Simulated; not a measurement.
# Formation energy of N_O in BaO

N on an O site (N_O) in BaO (Fm3̄m), in a supercell of 54 atoms, by r²SCAN. Formation energies are given with chemical potentials of the pure elements. For O that is the O-rich limit. Other conditions shift all charge states alike, by an amount that depends on the compounds of N too. The solid line is the lowest formation energy, dotted lines continue each charge state, and the slope is the charge.

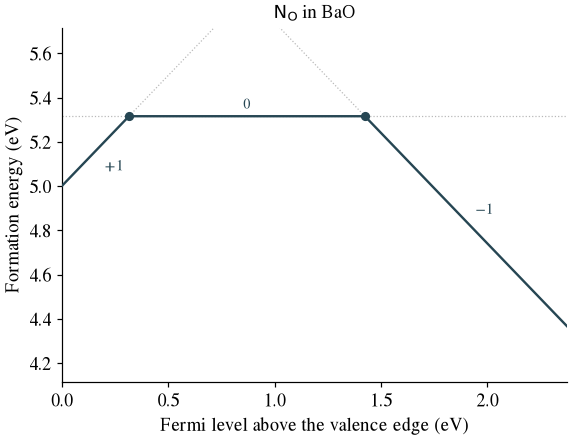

**Which charge state is the lowest with the Fermi level 1.0 eV above the valence edge, and what does the defect cost there?** 0, at 5.32 eV.

**Where is the level ε(0/−1)?** 1.42 eV above the valence edge, which is 0.95 eV below the conduction edge.

**Does it act as a donor or an acceptor when the Fermi level is in the middle of the gap?** Neither: it is neutral there.

Charge states from +1 to −1 were run. The corrections for finite cell size reach 0.06 eV. The gap is 2.38 eV in r²SCAN, as a rule still less than the measured one. N is taken from the pure element. If one of its compounds is more stable under these conditions, the defect costs more, by the same amount in every charge state.

Values given without a source come from calculations.

Measured cost of this study's runs, whether or not they are used above, all on 4 threads of Arm Neoverse V2, shared host:

| run | level | formula | atoms | charge | k-mesh | cutoff | runs | wall time |
| --- | --- | --- | --- | --- | --- | --- | --- | --- |
| relaxation of atoms | r2SCAN | Ba27NO26 | 54 | -1 | 1×1×1 | 500 eV | 1 | 1.8 min |
| relaxation of atoms | r2SCAN, spin-polarised | Ba27NO26 | 54 | 0 | 1×1×1 | 500 eV | 1 | 9.8 min |
| relaxation of atoms | r2SCAN | Ba27NO26 | 54 | +1 | 1×1×1 | 500 eV | 1 | 3 min |
| relaxation of atoms | r2SCAN, spin-polarised | Ba27NO26 | 54 | +1 | 1×1×1 | 500 eV | 1 | 8.1 min |
| SCF and bands | r2SCAN | BaO | 2 | 0 | 3×3×3 | 500 eV | 1 | 1.3 s |
| SCF, from a saved state | r2SCAN | Ba27NO26 | 54 | -1 | 2×2×2 | 500 eV | 1 | 2.4 min |
| SCF, from a saved state | r2SCAN, spin-polarised | Ba27NO26 | 54 | 0 | 2×2×2 | 500 eV | 3 | 6.5 to 16 min each |
| SCF and fields at the nuclei, from a saved state | r2SCAN, spin-polarised | Ba27NO26 | 54 | 0 | 2×2×2 | 500 eV | 1 | 5.3 min |
| SCF, from a saved state | r2SCAN | Ba27NO26 | 54 | +1 | 2×2×2 | 500 eV | 1 | 3.1 min |
| SCF and fields at the nuclei, from a saved state | r2SCAN, spin-polarised | Ba27NO26 | 54 | +1 | 2×2×2 | 500 eV | 1 | 6 min |
| SCF and bands | r2SCAN | BaO | 2 | 0 | 6×6×6 | 500 eV | 1 | 1.6 s |
| place-levels (post-processing) | r2SCAN | Ba27NO26 | 54 | 0 | – | – | 1 | 0.36 s |

Each time is that of one step. Some steps read the files of earlier runs, which need not all be listed here.
